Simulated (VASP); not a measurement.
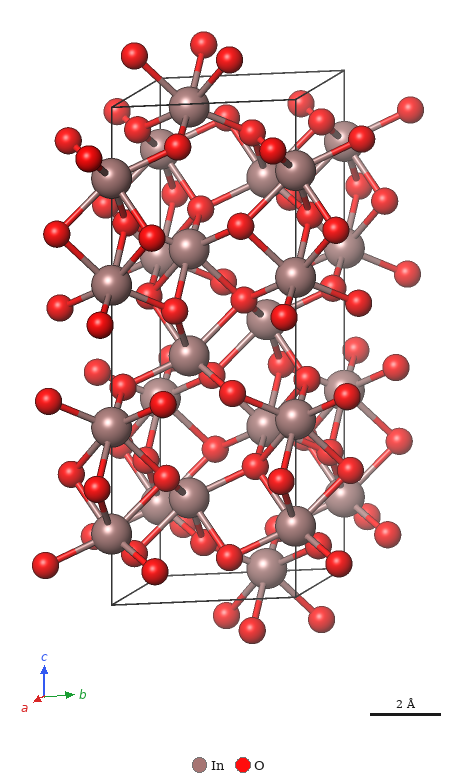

The structure (ball-and-stick view of the cell 3 times as large as that of the calculation, set on its symmetry axes, seen slightly off an axis; bonded neighbours outside the cell are drawn too). Near neighbours in the crystal (not all of them lie inside the picture): In has 6 O at 2.12 to 2.26 Å; O has 4 In at 2.12 to 2.26 Å.

# Dielectric calculation of In$_{2}$O$_{3}$ (part 1 of 2)

In$_{2}$O$_{3}$ (R-3c, 10 atoms in the cell), computed with Kohn-Sham DFT of a periodic cell, LDA, VASP PAW LDA potentials, recommended, no spin polarisation (VASP 6.6.1).

The structure derives from an entry of the Crystallography Open Database. It belongs to a series of runs on one base structure; here: grid = ENCUT=340 k=5x5x5 EDIFF=1e-08 PREC=Accurate LREAL=False SIGMA=0.01.

OSZICAR
```
N       E                     dE             d eps       ncg     rms          rms(c)
DAV:   1     0.106921877612E+04    0.10692E+04   -0.32792E+04  2016   0.187E+03
DAV:   2     0.125673528075E+03   -0.94355E+03   -0.91187E+03  2112   0.533E+02
DAV:   3    -0.598293825507E+02   -0.18550E+03   -0.18143E+03  2204   0.247E+02
DAV:   4    -0.725848237859E+02   -0.12755E+02   -0.12644E+02  2688   0.697E+01
DAV:   5    -0.728440630019E+02   -0.25924E+00   -0.25877E+00  2504   0.971E+00    0.218E+01
DAV:   6    -0.642278382665E+02    0.86162E+01   -0.35557E+01  3024   0.601E+01    0.186E+01
DAV:   7    -0.641795650584E+02    0.48273E-01   -0.29743E+00  2280   0.978E+00    0.474E+00
DAV:   8    -0.640552176224E+02    0.12435E+00   -0.27862E-01  2936   0.335E+00    0.230E+00
DAV:   9    -0.640051411253E+02    0.50076E-01   -0.61780E-02  3136   0.299E+00    0.405E-01
DAV:  10    -0.640030502431E+02    0.20909E-02   -0.15522E-02  2800   0.118E+00    0.236E-01
[... 156 further cycles ...]
RMM:  18    -0.140632059954E+01    0.32848E-06   -0.54109E-07  3803   0.768E-04    0.275E-03
RMM:  19    -0.140632014696E+01    0.45258E-06   -0.13018E-06  4118   0.902E-04    0.146E-03
RMM:  20    -0.140632020026E+01   -0.53304E-07   -0.17321E-06  3791   0.717E-04    0.991E-04
RMM:  21    -0.140632014199E+01    0.58276E-07   -0.15464E-06  3674   0.670E-04    0.501E-04
RMM:  22    -0.140632020837E+01   -0.66383E-07   -0.10339E-06  3684   0.624E-04    0.215E-04
RMM:  23    -0.140632015680E+01    0.51568E-07   -0.18369E-06  3501   0.605E-04    0.811E-05
RMM:  24    -0.140632018234E+01   -0.25535E-07   -0.14648E-06  3398   0.601E-04    0.360E-05
RMM:  25    -0.140632018995E+01   -0.76099E-08   -0.14685E-06  3378   0.599E-04    0.335E-05
RMM:  26    -0.140632020530E+01   -0.15357E-07   -0.14307E-06  3399   0.599E-04    0.241E-05
RMM:  27    -0.140632018494E+01    0.20365E-07   -0.14343E-06  3398   0.599E-04    0.806E-06
```

Parts of OUTCAR
```
SYSTEM = In2O3
   PREC = Accurate
   ENCUT = 340
   EDIFF = 1E-8
   ISMEAR = 0
   LREAL = .FALSE.
   LASPH = .TRUE.
   NELM = 100
   ISIF = 2
   LEPSILON = .TRUE.

 Found     19 irreducible k-points:

 Following reciprocal coordinates:
            Coordinates               Weight
  0.000000  0.000000  0.000000      1.000000
  0.200000 -0.000000 -0.000000      6.000000
  0.400000  0.000000 -0.000000      6.000000
  0.200000  0.200000 -0.000000      6.000000
  0.400000  0.200000 -0.000000     12.000000
 -0.400000  0.200000  0.000000     12.000000
   k-points           NKPTS =     19   k-points in BZ     NKDIM =     19   number of bands    NBANDS=     52
   number of dos      NEDOS =    301   number of ions     NIONS =     10
   total plane-waves  NPLWV =  46656
   dimension x,y,z NGX =    36 NGY =   36 NGZ =   36
   dimension x,y,z NGXF=    72 NGYF=   72 NGZF=   72
   ions per type =               4   6
   NGX,Y,Z   is equivalent  to a cutoff of  10.35, 10.35, 10.35 a.u.
   NGXF,Y,Z  is equivalent  to a cutoff of  20.70, 20.70, 20.70 a.u.
 SYSTEM =  In2O3
   PREC   = accura    normal or accurate (medium, high low for compatibility)
   ISTART =      0    job   : 0-new  1-cont  2-samecut
   ICHARG =      2    charge: 1-file 2-atom 10-const
   ISPIN  =      1    spin polarized calculation?
   LNONCOLLINEAR =      F non collinear calculations
   LSORBIT =      F    spin-orbit coupling
   LASPH  =      T    aspherical Exc in radial PAW
   ENCUT  =  340.0 eV  24.99 Ry    5.00 a.u.   8.69  8.69  8.69*2*pi/ulx,y,z
   NELM   =    100;   NELMIN=  2; NELMDL= -5     # of ELM steps
   EDIFF  = 0.1E-07   stopping-criterion for ELM
   LREAL  =      F    real-space projection
   EDIFFG = 0.1E-06   stopping-criterion for IOM
   NSW    =      0    number of steps for IOM
   IBRION =     -1    ionic relax: 0-MD 1-quasi-New 2-CG
   NFREE  =      0    steps in history (QN), initial steepest desc. (CG)
   ISIF   =      2    stress and relaxation
   ISYM   =      2    0-nonsym 1-usesym 2-fastsym
   POTIM  = 0.5000    time-step for ionic-motion
   TEBEG  =    0.0;   TEEND  =   0.0 temperature during run
   PSTRESS=    0.0 pullay stress
   NELECT =      88.0000    total number of electrons
   NUPDOWN=      -1.0000    fix difference up-down
   EMIN   =  10.00;   EMAX   =-10.00  energy-range for DOS
   EFERMI =   0.00;   METHOD = LEGACY
   ISMEAR =     0;   SIGMA  =   0.01  broadening in eV -4-tet -1-fermi 0-gaus
   EFERMI_NEDOS =   21; number of points for ismear=-14 and -15
   IALGO  =     38    algorithm
   IMIX   =      4    mixing-type and parameters
     AMIX     =   0.40;   BMIX     =  1.00
     AMIX_MAG =   1.60;   BMIX_MAG =  1.00
  volume/ion in A,a.u.               =      12.61        85.10
  Fermi-wavevector in a.u.,A,eV,Ry     =   1.452068  2.744010 28.687886  2.108500
  Thomas-Fermi vector in A             =   2.569492
   LORBIT       =      0    0 simple, 1 ext, 2 COOP (PROOUT), +10 PAW based schemes
   GGA     = CA    functional components
   LHFCALC =     F    Hartree Fock is set to
   AEXX    =    0.0000 exact exchange contribution
   IVDW    =     0    specifies the selected vdW correction
   LEPSILON=     T    determine dielectric tensor
   LRPA    =     F    only Hartree local field effects (RPA)
 non-spin polarized calculation
 Gauss-broadening in eV      SIGMA  =   0.01
  energy-cutoff  :      340.00
  volume of cell :      126.11
 maximum number of plane-waves:      1812
   NGX = 17   NGY = 17   NGZ = 17

--------------------------------------- Ionic step        1  -------------------------------------------

 number of electron      87.9999980 magnetization

 E-fermi :   5.3492     XC(G=0): -11.7562     alpha+bet :-14.1700

 val. band max:        5.2690525560   @ k =  -0.2000   0.2000   0.0000
 cond. band min:       6.4675720032   @ k =   0.0000   0.0000   0.0000
 fundamental gap:      1.1985194473
 Fermi energy:         5.3492198074

 k-point     1 :       0.0000    0.0000    0.0000
  band No.  band energies     occupation
      1     -12.1720      2.00000
      2     -11.2508      2.00000
      3     -11.2508      2.00000
      4     -11.0124      2.00000
      5     -11.0124      2.00000
      6     -10.9040      2.00000
      7      -6.9569      2.00000
      8      -6.9569      2.00000
      9      -6.7954      2.00000
     10      -6.7954      2.00000
     11      -6.7833      2.00000
     12      -6.6594      2.00000
     13      -6.6271      2.00000
     14      -6.6271      2.00000
     15      -6.5765      2.00000
     16      -6.5765      2.00000
     17      -6.5193      2.00000
     18      -6.5193      2.00000
     19      -6.3989      2.00000
     20      -6.3934      2.00000
     21      -6.3934      2.00000
     22      -6.3847      2.00000
     23      -6.0756      2.00000
     24      -6.0756      2.00000
     25      -5.3229      2.00000
     26      -5.3229      2.00000
     27      -0.5040      2.00000
     28      -0.1252      2.00000
     29       1.1318      2.00000
     30       1.1318      2.00000
     31       1.8859      2.00000
     32       2.1429      2.00000
     33       2.5848      2.00000
     34       2.5848      2.00000
     35       2.6964      2.00000
     36       4.4657      2.00000
     37       4.4657      2.00000
     38       4.7463      2.00000
     39       4.8952      2.00000
     40       4.8952      2.00000
     41       4.9889      2.00000
     42       4.9889      2.00000
     43       5.2473      2.00000
     44       5.2473      2.00000
     45       6.4676      0.00000
     46      10.7063      0.00000
     47      11.4025      0.00000
     48      12.4926      0.00000
     49      14.3345      0.00000
     50      14.3345      0.00000
     51      14.3665      0.00000
     52      14.6218      0.00000

 k-point     2 :       0.2000   -0.0000   -0.0000
  band No.  band energies     occupation
      1     -12.0554      2.00000
      2     -11.2360      2.00000
      3     -11.2282      2.00000
      4     -11.1114      2.00000
      5     -11.0377      2.00000
      6     -10.9528      2.00000
      7      -6.9308      2.00000
      8      -6.9125      2.00000
      9      -6.8196      2.00000
     10      -6.8034      2.00000
     11      -6.7608      2.00000
     12      -6.6767      2.00000
     13      -6.6119      2.00000
     14      -6.6083      2.00000
     15      -6.6024      2.00000
     16      -6.5861      2.00000
     17      -6.5325      2.00000
     18      -6.5178      2.00000
     19      -6.4298      2.00000
     20      -6.3947      2.00000
     21      -6.3904      2.00000
     22      -6.2733      2.00000
     23      -6.1190      2.00000
     24      -6.0526      2.00000
     25      -5.4970      2.00000
     26      -5.3834      2.00000
     27      -0.3268      2.00000
     28      -0.1314      2.00000
     29       0.7021      2.00000
     30       1.6572      2.00000
     31       1.6580      2.00000
     32       2.3866      2.00000
     33       2.7822      2.00000
     34       3.0815      2.00000
     35       3.2816      2.00000
     36       3.4864      2.00000
     37       4.2694      2.00000
     38       4.2995      2.00000
     39       4.7232      2.00000
     40       4.7303      2.00000
     41       4.9409      2.00000
     42       5.0050      2.00000
     43       5.0732      2.00000
     44       5.2335      2.00000
     45       7.6390      0.00000
     46      11.1287      0.00000
     47      11.2191      0.00000
     48      12.0950      0.00000
     49      13.1394      0.00000
     50      13.7625      0.00000
     51      14.6758      0.00000
     52      14.8842      0.00000

 k-point     3 :       0.4000    0.0000   -0.0000
  band No.  band energies     occupation
      1     -11.7558      2.00000
      2     -11.3959      2.00000
      3     -11.1842      2.00000
      4     -11.1590      2.00000
      5     -11.1032      2.00000
      6     -11.0519      2.00000
      7      -6.9021      2.00000
      8      -6.8761      2.00000
      9      -6.7799      2.00000
     10      -6.7740      2.00000
     11      -6.7244      2.00000
     12      -6.7044      2.00000
     13      -6.6757      2.00000
     14      -6.6521      2.00000
     15      -6.5890      2.00000
     16      -6.5703      2.00000
     17      -6.5304      2.00000
     18      -6.5009      2.00000
     19      -6.4531      2.00000
     20      -6.3922      2.00000
     21      -6.3843      2.00000
     22      -6.2884      2.00000
     23      -5.9877      2.00000
     24      -5.9849      2.00000
     25      -5.7633      2.00000
     26      -5.5954      2.00000
     27      -0.0565      2.00000
     28       0.2239      2.00000
     29       0.3775      2.00000
     30       1.3895      2.00000
     31       2.2631      2.00000
     32       2.3688      2.00000
     33       2.9518      2.00000
     34       3.0721      2.00000
     35       3.4394      2.00000
     36       3.9387      2.00000
     37       4.0884      2.00000
     38       4.1058      2.00000
     39       4.3734      2.00000
     40       4.5187      2.00000
     41       4.5611      2.00000
     42       4.6238      2.00000
     43       5.1547      2.00000
     44       5.2512      2.00000
     45       9.3565      0.00000
     46      10.8783      0.00000
     47      10.9921      0.00000
     48      11.2562      0.00000
     49      13.1985      0.00000
     50      13.5312      0.00000
     51      14.3342      0.00000
     52      14.7935      0.00000

 k-point     4 :       0.2000    0.2000   -0.0000
  band No.  band energies     occupation
      1     -12.0267      2.00000
      2     -11.2811      2.00000
      3     -11.1907      2.00000
      4     -11.1303      2.00000
      5     -10.9941      2.00000
      6     -10.9898      2.00000
      7      -6.9456      2.00000
      8      -6.8954      2.00000
      9      -6.8253      2.00000
     10      -6.7880      2.00000
     11      -6.7706      2.00000
     12      -6.6918      2.00000
     13      -6.6476      2.00000
     14      -6.6392      2.00000
     15      -6.5776      2.00000
     16      -6.5657      2.00000
     17      -6.5256      2.00000
     18      -6.5240      2.00000
     19      -6.4199      2.00000
     20      -6.3983      2.00000
     21      -6.3949      2.00000
     22      -6.2683      2.00000
     23      -6.1900      2.00000
     24      -5.9524      2.00000
     25      -5.6332      2.00000
     26      -5.2959      2.00000
     27      -0.3425      2.00000
     28       0.0164      2.00000
     29       0.9009      2.00000
     30       1.5741      2.00000
     31       1.7067      2.00000
     32       2.3253      2.00000
     33       2.5618      2.00000
     34       3.2270      2.00000
     35       3.3008      2.00000
     36       3.5902      2.00000
     37       3.9152      2.00000
     38       4.4156      2.00000
     39       4.5629      2.00000
     40       4.8154      2.00000
     41       4.8906      2.00000
     42       4.9684      2.00000
     43       5.0946      2.00000
     44       5.2110      2.00000
     45       7.8879      0.00000
     46      11.1240      0.00000
     47      11.2689      0.00000
     48      12.1980      0.00000
     49      13.3257      0.00000
     50      13.5967      0.00000
     51      14.2292      0.00000
     52      15.1690      0.00000
```

The command was `mpirun -np 1 vasp_std > vasp.out`.
